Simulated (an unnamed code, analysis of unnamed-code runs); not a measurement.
# monolayer IrCl3 with a Li adatom (hollow): binding, spin and levels

Question: how strongly does the Li adatom (hollow) bind to monolayer IrCl3, in which spin state, and does it put states into the gap? Model: a cell of 32 host atoms with 1 Li put in, with vacuum above and below.

Method: plane-wave PAW DFT, PBE; supercells relaxed in a periodic cell with vacuum, the primitive cell and the final single points with the Coulomb interaction cut along the normal, in the unnamed code.

## 1. Set-up

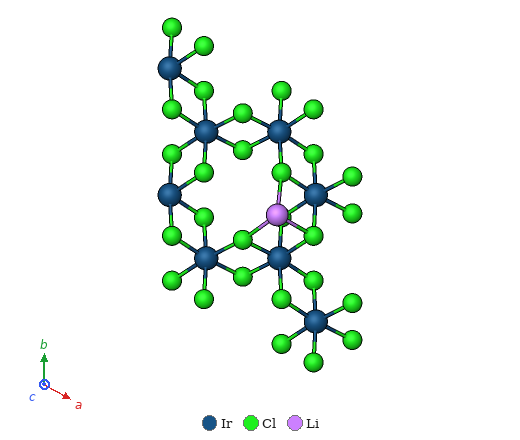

The cell as given, from above (iridium blue, chlorine green, lithium purple). Some periodic images of atoms are drawn too.

The cell holds 33 atoms: 8 Ir, 24 Cl and 1 Li. Its edges and angles: a = 12.273 Å, b = 12.272 Å, c = 37.000 Å, α = 90.0°, β = 90.0°, γ = 120.0°. It derives from IrCl3 (IrCl3 monolayer (from C2/m)), repeated 2×2×1. Vacuum lies along c. Nearest the centre at fractional (0.481, 0.500, 0.577): Li33 at 0.00 Å, Cl24 at 2.56 Å, Cl7 at 2.59 Å, Cl30 at 2.59 Å, Ir1 at 3.55 Å, Ir26 at 3.55 Å, Cl27 at 4.16 Å, Cl22 at 4.38 Å.

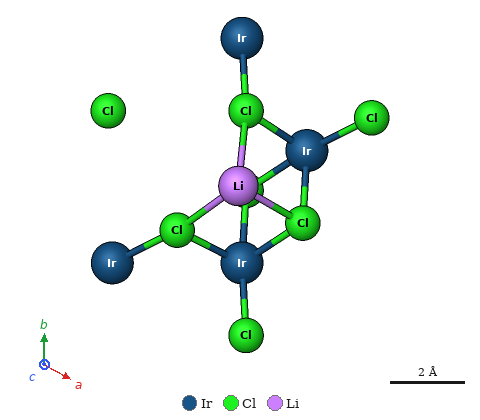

The atoms within 5 Å of the centre. Bonds to atoms that aren't drawn are left out.

Structure file:

```xyz
33
Lattice="12.2732 -0.0010 0.0000 -6.1347 10.6288 0.0000 0.0000 0.0000 37.0000" Properties=species:S:1:pos:R:3
Ir    3.9783    3.5416   18.5000
Ir    0.9098    1.7705   18.5000
Cl    0.0149   -0.0007   17.2068
Cl    2.8911    1.8815   17.2067
Cl   -0.1769    3.4310   17.2068
Cl   -1.0715    1.8817   19.7932
Cl    1.9971    3.4306   19.7933
Cl   -1.2634    5.3134   19.7932
Ir    0.9110    8.8560   18.5000
Ir   -2.1575    7.0849   18.5000
Cl   -3.0524    5.3137   17.2068
Cl   -0.1762    7.1960   17.2067
Cl   -3.2442    8.7454   17.2068
Cl   -4.1389    7.1961   19.7932
Cl   -1.0703    8.7450   19.7933
Cl   -4.3307   10.6278   19.7932
Ir   10.1149    3.5411   18.5000
Ir    7.0464    1.7700   18.5000
Cl    6.1515   -0.0012   17.2068
Cl    9.0277    1.8810   17.2067
Cl    5.9597    3.4305   17.2068
Cl    5.0651    1.8812   19.7932
Cl    8.1336    3.4301   19.7933
Cl    4.8732    5.3128   19.7932
Ir    7.0476    8.8555   18.5000
Ir    3.9791    7.0844   18.5000
Cl    3.0842    5.3132   17.2068
Cl    5.9604    7.1954   17.2067
Cl    2.8923    8.7449   17.2068
Cl    1.9977    7.1956   19.7932
Cl    5.0663    8.7445   19.7933
Cl    1.8059   10.6272   19.7932
Li    2.8427    5.3123   21.3561
```

The cell's shortest repeat is 12.3 Å.

## 2. The perfect sheet

One layer is cut from the bulk crystal and relaxed, atoms and in-plane cell, with the Coulomb interaction cut along the normal so that the layer doesn't feel its images.

cell/input.yaml reads:

```yaml
crystal:
  lattice:
    - [6.082058, 0.0, 0.0]
    - [-3.039655, 5.266423, 0.0]
    - [0.0, 0.0, 26.599004]
  atoms:
    - { symbol: Ir, position: [0.9813894, 0.6664787, 0.5] }
    - { symbol: Ir, position: [0.3148691, 0.3332185, 0.5] }
    - { symbol: Cl, position: [0.0, 0.0, 0.4512725] }
    - { symbol: Cl, position: [0.6481292, 0.3519229, 0.4511447] }
    - { symbol: Cl, position: [0.2962584, 0.6481292, 0.4512725] }
    - { symbol: Cl, position: [0.0, 0.351568, 0.5487275] }
    - { symbol: Cl, position: [0.6481292, 0.6477743, 0.5488553] }
    - { symbol: Cl, position: [0.2962584, 0.9996972, 0.5487275] }
  periodic: [true, true, false]
basis:
  ecutwfc: 420
  xc_grid: 2
hamiltonian:
  xc: pbe
kpoints:
  mp_grid: { grid: [6, 6, 1] }
scf:
  occupations: { method: fermi_dirac, width: 0.02 }
  max_iter: 100
relax:
  f_tol: 0.005
  max_steps: 60
  cell: {}
output:
  forces: true
checkpoint:
  write: "../cell.run"
  compress: false
  write_wavefunctions: false
  write_every: 100000
```

Launch:

```
$ dft run input.yaml --threads 4 --pin off --max-ram 15073MiB --backend cpu --events-out ev --progress --plain --runs-dir out
```

Numbers of over 12 decimals in the logs are rounded to 6 here.

The program printed:

```text
[... repeated set-up lines and file paths are left out, and long positions are rounded to six places ...]
Warning: crystal.periodic: the lattice vector that does not repeat stood 0.000° off the slab's normal, 26.599 Å along it as the deck builds it. [...]
crystal.periodic: the lattice vector that does not repeat stood 0.000° off the slab's normal, 26.599 Å along it as the deck builds it. [...]
Engine: dft, aarch64-unknown-linux-gnu
Pseudopotentials: kind: paw
Pseudopotential: Ir, paw, valence charge 17, recommended cutoff 420 eV (normal), Ir.paw
Pseudopotential: Cl, paw, valence charge 7, recommended cutoff 420 eV (normal), Cl.paw
Functional definition: PBE
  parameter kappa = 0.804
  parameter beta = 0.066725
  exchange = pbe_x(kappa = kappa, mu = beta*pi^2/3)
  correlation = pbe_c(beta = beta)
Crystal: 8 atoms, lattice volume = 928.826 Å³
Basis set: ecut = 420 eV, 18175 PW (Γ), exchange–correlation on 90×90×400 points (8 copies of the dense FFT grid, shifted against one another)
Bands: 46, of which v1, the nominal top of the filled ones, is band 38 counted from 1 (37 counted from 0)
Symmetry: 4 space group operations
Space group: C2/m (ITA 12), of the structure as read, at distance tolerance 9.8e-5 Å
k-points: 13 of 36
Non-local potential: Ir, projectors of the file, l = 0: 3, l = 1: 2, l = 2: 2, l = 3: 1
Non-local potential: Cl, projectors of the file, l = 0: 2, l = 1: 2, l = 2: 2
PAW form: soft (Blöchl's): semilocal exchange-correlation on the pseudo side does not see the compensation charge
PAW one-centre angular grid: Ir, 590 points (default); XC on 64 Gauss nodes
PAW one-centre angular grid: Cl, 110 points (default); XC on 64 Gauss nodes
Initial density: superposition of atomic densities (neutral atoms: chi_scale 0, normalization atom), corrected by the library's trained network
Initial wavefunctions: pseudopotential atomic-orbital guess
Functional: x = pbe(κ = 0.804, μ = 0.219515), c = pbe(β = 0.066725)
SCF iter   1: F=—  HF=-30351.590836 eV  |F-HF|=—  |Δ(HF+E_count)|=         —  Δρ=7.33e-4  dr2=5.24e-3  ethr=1.77e-3  ⟨swp⟩=17.5  Hψ=4003  notcnv=0
preconditioner: auto → Resta (q_TF=auto, 1.798 Å⁻¹)  ε∞=1.9  [insulator: Δε(μ)=2.058 eV  Ē_g=9.848 eV  σ=0.020 eV  W_gap=1.00  n_scr=94 (ndim 8)  ℏωp=9.4 eV  f_vac=0.785  D(μ)=0.00/eV (n_scr^D=0)  ε∞_Penn≈1.9  vacuum switching on, ρ_ref=7.0e-3 e/Å³]
SCF iter   2: F=—  HF=-30351.594754 eV  |F-HF|=—  |Δ(HF+E_count)|=   3.92e-3  Δρ=4.24e-4  dr2=1.41e-3  ethr=6.90e-6  ⟨swp⟩=3.4  Hψ=1530  notcnv=0  defer=52
SCF iter   3: F=—  HF=-30351.596551 eV  |F-HF|=—  |Δ(HF+E_count)|=   1.80e-3  Δρ=2.25e-4  dr2=6.31e-4  ethr=1.86e-6  ⟨swp⟩=3.0  Hψ=1352  notcnv=0  defer=52
[...]
relax step   5: F+E_penalty+E_count = -30351.60861089 eV  Δ(F+E_penalty+E_count) = -3.339e-4 eV  max|allowed force component| = 4.878e-3 eV/Å  Δτ_max = 0.0000 Å  P = +0.002 N/m  Ω = 945.646 Å³  fix = [c, alpha, beta]  reactions: c +0.000 N/m; alpha +0.000, beta -0.000 N/m/rad  stress off target by 3.61e-3 N/m on what of the cell is left free  SCF on the basis re-selected at this cell (its energy is not comparable with the rows above)  (6 SCF iters)
basis re-selected at this cell: Δ(F+E_penalty+E_count) = -3.339e-4 eV, ΔP = -0.001 N/m vs the last step (what re-selecting the basis moved, of the pressure what is left beyond the Pulay correction that the steps carried, after the strain that the cell walked [...]
SCF converged after 6 iterations
Free energy (F): -30351.608611 eV
Harris-Foulkes:  -30351.608611 eV  (|F-HF|=1.32e-8)
Internal energy: -30351.608611 eV  (E = F + TS)
E sigma→0 (E₀):  -30351.608611 eV
Fermi energy:    -5.162758 eV
--- Per-component energies (eV) ---
  E_band       = -1752.461953
  E_kinetic    = 2211.315899
  E_local      = -102382.209387  (includes V_loc(G=0)·N_el)
  E_nonlocal   = 318.027686
  E_hartree    = 49935.909116
  E_xc         = -1173.793729
  E_vxc        = -1325.822901  (∫ρ·V_xc dr)
  E_paw        = -22402.939364  (= ΣΔE_a)
  E_vpaw       = -445.592755  (= ΣTr[D̂ρ^β])
  E_aug_tail   = 0.000680  (compensation charges beyond the density's cutoff)
  E_ewald      = 43142.080489
  E_smearing   = -0.000000  (= −TS)
  E_closure    = -0.000000  (closes the sum)
  Σ components = -30351.608611   (vs F -30351.608611, Δ=0.00e0)
--- Forces (eV/Å), atoms counted from 1 ---
  atom   1  Ir     0.00036612     0.00021132    -0.00000000
  atom   2  Ir    -0.00036612    -0.00021132     0.00000000
  atom   3  Cl     0.00062099     0.00004553     0.00448154
  atom   4  Cl    -0.00015121     0.00026199     0.00487836
  atom   5  Cl    -0.00035006    -0.00051493     0.00448154
  atom   6  Cl     0.00035006     0.00051493    -0.00448154
  atom   7  Cl     0.00015121    -0.00026199    -0.00487836
  atom   8  Cl    -0.00062099    -0.00004553    -0.00448154
  max |Σ_I F_I| component: 1.73e-18 eV/Å
--- 2D stress c σ (N/m, compression-positive) ---
        0.001455      -0.001245      -0.000000
       -0.001245       0.002894       0.000000
       -0.000000       0.000000       0.000000
  P = ½ c Tr σ = 0.0022 N/m
--- Relaxed structure (4 steps of the walk, 4 accepted, 1 SCFs on fresh bases) ---
  F+E_penalty+E_count = -30351.60861089 eV   max|allowed force component| = 4.878e-3 eV/Å   (the final SCF, on the basis selected at the relaxed cell)
  cell:  # Å, volume = 945.6464 Å³
    - [6.136584, -0.000514042, 0]
    - [-3.067351, 5.314408, 0]
    - [0, 0, 28.998009]
  atoms:
    - { symbol: Ir, position: [0.981451, 0.666510, 0.458635] }
    - { symbol: Ir, position: [0.314807, 0.333188, 0.458635] }
    - { symbol: Cl, position: [0.002369, -0.000133, 0.414039] }
    - { symbol: Cl, position: [0.648129, 0.354109, 0.414034] }
    - { symbol: Cl, position: [0.293889, 0.645628, 0.414039] }
    - { symbol: Cl, position: [0.002369, 0.354070, 0.503231] }
    - { symbol: Cl, position: [0.6481292125, 0.645589, 0.503236] }
    - { symbol: Cl, position: [0.293889, 0.999830, 0.503231] }
```

The job ended after 41 s (4 threads of Arm Neoverse V2, shared host; peak memory 1.6 GiB).

The in-plane vectors went from 6.082 and 6.081 Å, as in the bulk, to 6.137 and 6.136 Å; the layer is 2.59 Å thick between its outer atoms.

## 3. Does the sheet stay flat and symmetric?

The defect-free supercell is relaxed from atoms displaced by 0.08 Å at random. A buckling or a charge-density wave of the sheet itself would otherwise be counted to the defect.

pristine.relax/input.yaml reads:

```yaml
crystal:
  lattice:
    - [12.2731678932, -0.0010280842, 0.0]
    - [-6.1347015236, 10.6288162747, 0.0]
    - [0.0, 0.0, 15.0]
  atoms:
    - { symbol: Ir, position: [0.4907255917, 0.3332547927, 0.5] }
    - { symbol: Ir, position: [0.1574036208, 0.1665938073, 0.5] }
    - { symbol: Cl, position: [0.0011845025, -6.63084e-05, 0.4137860344] }
    - { symbol: Cl, position: [0.3240646062, 0.1770543105, 0.4137768873] }
[... 22 atom lines left out ...]
    - { symbol: Cl, position: [0.5011845025, 0.4999336916, 0.4137860344] }
    - { symbol: Cl, position: [0.8240646062, 0.6770543105, 0.4137768873] }
    - { symbol: Cl, position: [0.64694471, 0.8228137953, 0.4137860344] }
    - { symbol: Cl, position: [0.5011845025, 0.6770348047, 0.5862139656] }
    - { symbol: Cl, position: [0.8240646063, 0.8227942895, 0.5862231127] }
    - { symbol: Cl, position: [0.64694471, 0.9999149084, 0.5862139656] }
basis:
  ecutwfc: 420
  xc_grid: 2
hamiltonian:
  xc: pbe
kpoints:
  mp_grid: { grid: [1, 1, 1] }
scf:
  occupations: { method: fermi_dirac, width: 0.01 }
  max_iter: 100
output:
  forces: true
relax:
  f_tol: 0.015
  max_steps: 100
  random_displacement: { amplitude: 0.08, seed: 588 }
```

The program printed:

```text
[...]
Crystal: 32 atoms, lattice volume = 1956.644 Å³
Basis set: ecut = 420 eV, 38349 PW (Γ), exchange–correlation on 180×180×216 points (8 copies of the dense FFT grid, shifted against one another)
Bands: 184, of which v1, the nominal top of the filled ones, is band 152 counted from 1 (151 counted from 0)
Symmetry: 1 space group operations
k-points: 1
[...]
SCF iter   1: F=—  HF=-121405.291319 eV  |F-HF|=—  |Δ(HF+E_count)|=         —  Δρ=1.32e-3  dr2=3.15e-2  ethr=1.77e-3  ⟨swp⟩=7.0  Hψ=758  notcnv=0  defer=1
[...]
SCF iter   7: F=-121405.336024 eV  HF=-121405.336024 eV  |F-HF|=1.24e-8  |Δ(HF+E_count)|=   2.15e-6  Δρ=1.01e-5  dr2=3.74e-6  ethr=1.85e-9  ⟨swp⟩=3.0  Hψ=668  notcnv=0
SCF 1 converged in 7 iterations: F = -121405.336024 eV  dr2 = 3.74e-6
[...]
- { symbol: Cl, position: [0.002011, 0.000831, 0.413310] }
    - { symbol: Cl, position: [0.324975, 0.177900, 0.413230] }
    - { symbol: Cl, position: [0.147840, 0.323768, 0.413297] }
    - { symbol: Cl, position: [0.001991, 0.177770, 0.585611] }
    - { symbol: Cl, position: [0.325024, 0.323928, 0.585491] }
    - { symbol: Cl, position: [0.147860, 0.500739, 0.585626] }
    - { symbol: Ir, position: [0.491562, 0.834062, 0.499467] }
    - { symbol: Ir, position: [0.158235, 0.667406, 0.499469] }
    - { symbol: Cl, position: [0.001835, 0.500732, 0.413371] }
    - { symbol: Cl, position: [0.324897, 0.677722, 0.413320] }
[...]
- { symbol: Ir, position: [0.991542, 0.334062, 0.499497] }
    - { symbol: Ir, position: [0.658223, 0.167398, 0.499510] }
[...]
- { symbol: Ir, position: [0.991668, 0.834171, 0.499459] }
    - { symbol: Ir, position: [0.658346, 0.667503, 0.499411] }
[...]
- { symbol: Cl, position: [0.647967, 0.823857, 0.413321] }
    - { symbol: Cl, position: [0.501982, 0.677743, 0.585556] }
    - { symbol: Cl, position: [0.824981, 0.823817, 0.585582] }
    - { symbol: Cl, position: [0.647799, 1.000700, 0.585668] }
[key lines of the parts left out:]
SCF converged after 6 iterations
Free energy (F): -121406.433478 eV
Fermi energy:    -0.665490 eV
```

It took 30 s on 4 threads; peak memory 1.6 GiB.

At the zone centre alone the symmetric supercell lies within 1 meV an atom of the primitive cell's dense mesh.

It returns to the energy of the symmetric cell, so the symmetric sheet is kept as the host.

## 4. Band edges against the vacuum level

With the interaction cut along the normal, the potential far from the sheet is the zero of energy, so band edges and defect states of different cells share one scale, as long as a cell has no dipole along the normal.

host/input.yaml reads:

```yaml
crystal:
  lattice:
    - [6.1365839466, -0.0005140421, 0.0]
    - [-3.0673507618, 5.3144081373, 0.0]
    - [0.0, 0.0, 37.0]
  atoms:
    - { symbol: Ir, position: [0.9814511833, 0.6665095854, 0.5] }
    - { symbol: Ir, position: [0.3148072417, 0.3331876146, 0.5] }
    - { symbol: Cl, position: [0.002369005, -0.0001326169, 0.4650483923] }
    - { symbol: Cl, position: [0.6481292125, 0.354108621, 0.465044684] }
    - { symbol: Cl, position: [0.29388942, 0.6456275906, 0.4650483923] }
    - { symbol: Cl, position: [0.002369005, 0.3540696094, 0.5349516077] }
    - { symbol: Cl, position: [0.6481292125, 0.645588579, 0.534955316] }
    - { symbol: Cl, position: [0.29388942, 0.9998298169, 0.5349516077] }
  periodic: [true, true, false]
basis:
  ecutwfc: 420
  xc_grid: 2
hamiltonian:
  xc: pbe
kpoints:
  mp_grid: { grid: [2, 2, 1] }
  band_path: { path: [VBM, CBM], npoints: 1 }
scf:
  occupations: { method: fixed }
  max_iter: 100
output:
  forces: true
  eigenvalues: true
  write_potential: true
  volumetric_format: npy
```

The program printed:

```text
[...]
Crystal: 8 atoms, lattice volume = 1206.597 Å³
Basis set: ecut = 420 eV, 23529 PW (Γ), exchange–correlation on 90×90×500 points (8 copies of the dense FFT grid, shifted against one another)
Bands: 46, of which v1, the nominal top of the filled ones, is band 38 counted from 1 (37 counted from 0)
Symmetry: 4 space group operations
[...]
k-points: 3 of 4
[...]
SCF iter   1: F=—  HF=-30351.598714 eV  |F-HF|=—  |Δ(HF+E_count)|=         —  Δρ=6.65e-4  dr2=4.87e-3  ethr=1.77e-3  ⟨swp⟩=7.7  Hψ=685  notcnv=0  defer=14
[...]
SCF iter   8: F=-30351.608309 eV  HF=-30351.608309 eV  |F-HF|=8.71e-9  |Δ(HF+E_count)|=   1.30e-7  Δρ=3.14e-7  dr2=1.27e-9  ethr=1.50e-11  ⟨swp⟩=13.7  Hψ=1043  notcnv=0
SCF 1 converged in 8 iterations: F = -30351.608309 eV  dr2 = 1.27e-9
[...]
NSCF: frozen V_eff on 13 k-points
[...]
SCF converged after 8 iterations
an eigenvalue changed by more than its tolerance at an iteration that met the thresholds in force, so the SCF went on 1 time: the last check found none over its tolerance
Free energy (F): -30351.608309 eV
[...]
Internal energy: -30351.608309 eV  (E = F + TS)
E sigma→0 (E₀):  -30351.608309 eV
Fermi energy:    -6.142235 eV
[...]
--- Forces (eV/Å), atoms counted from 1 ---
  atom   1  Ir     0.00037113     0.00021421     0.00000000
  atom   2  Ir    -0.00037113    -0.00021421     0.00000000
  atom   3  Cl    -0.00464142     0.00004820     0.00452796
  atom   4  Cl     0.00247410    -0.00428656     0.00493296
  atom   5  Cl     0.00228002     0.00404309     0.00452796
  atom   6  Cl    -0.00228002    -0.00404309    -0.00452796
  atom   7  Cl    -0.00247410     0.00428656    -0.00493296
  atom   8  Cl     0.00464142    -0.00004820    -0.00452796
  max |Σ_I F_I| component: 0.00e0 eV/Å
--- Band table (eV) ---
[...]
[... further k-points left out ...]
  ° read free of the cell's end (the report's vacuum.weakly_bound_levels)
```

The job ended after 23 s (4 threads; peak memory 1.5 GiB; 90 s of CPU time).

In the SCF lines HF is the Harris–Foulkes energy and dr2 the Hartree energy of the density residual, in eV; the loop may stop once dr2 is under the threshold and the program's other checks hold. Hψ counts applications of the Hamiltonian.

The band edges were searched for over the zone, on the density of this mesh. The valence top lies 6.14 eV and the conduction bottom 4.17 eV below the vacuum level: a gap of 1.98 eV.

(Continued in part 2 of 3.)

[Logs are printed without paths, hosts, clocks, repeated set-up lines and the standing remarks that a program may print on its own settings, such as how far it seeks lower states.]

[Hosts, paths, dates, database ids (printed as entryN), source tags and the programs' standing remarks are cut or masked in the printed files.]

[Maps of the electrostatic potential energy from the unnamed code leave out the sawtooth potential of an applied field or a dipole correction, so their vacuum need not be flat.]
